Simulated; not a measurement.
The site moment computed for EuPd2, space group Fd-3m.

Computed with an electronic-structure code: PBEsol with U = 6 eV on Eu f; plane-wave spin-polarised DFT, collinear, default PAW files, self-consistent single point. Settings: cutoff 420 eV, 8×8×4 k-mesh, Fermi-Dirac occupations, smearing width 0.05 eV, search for lower states off, initial order antiferro q=(0,0,1/2) +--+, supercell matrix ([1, 0, 0], [0, 1, 0], [0, 0, 2]), start orbitals atoms, PAW set soft 2, starting moments 7 -7 -7 7 0 0 0 0 0 0 0 0 μB. The program's warnings: filled band counts differ across k points. Functional: PBEsol with U = 6 eV on Eu f. The state is antiferromagnetic and need not be the lowest. The cell is a computed entry of a database, at its computed volume; whether it is the phase that this substance takes at low temperature was not checked, so the results belong to this structure alone. The program's own search for lower states was off in the run that this rests on. The 4f shell is half filled, so it carries no orbital moment to first order.

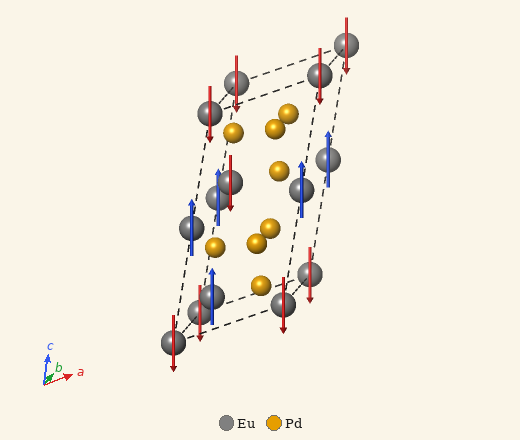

Site moment as arrows, the longest 6.91 μB. Up and down stand for the sign. Arrows give size and sign along the axis of quantisation, drawn up and down the page. The two directions have two colours. Some periodic images of atoms are drawn too.

Q: Describe the result.

By Hund's rule a half-filled 4f shell holds seven parallel spins, so Eu carries about 7 μB. Opposed moments of equal size cancel, so the cell has no net moment. Symmetry leaves 3 kinds of site among the 12 atoms, and equivalent atoms carry values of equal size. Of the site moment by atom, the largest in size is 6.91 μB, on Eu1.

The run (SCF, PBEsol+U, spin-polarised, EuPd2, 12 atoms, k-mesh 8×8×4, cutoff 420 eV) took 62 s on 4 threads of Arm Neoverse V1, shared host.

[Hosts, paths, dates, database ids (printed as entryN), source tags and the programs' standing remarks are cut or masked in the printed files.]

[Where a cell is said to come from a database of computed structures, the database is the Materials Project.]
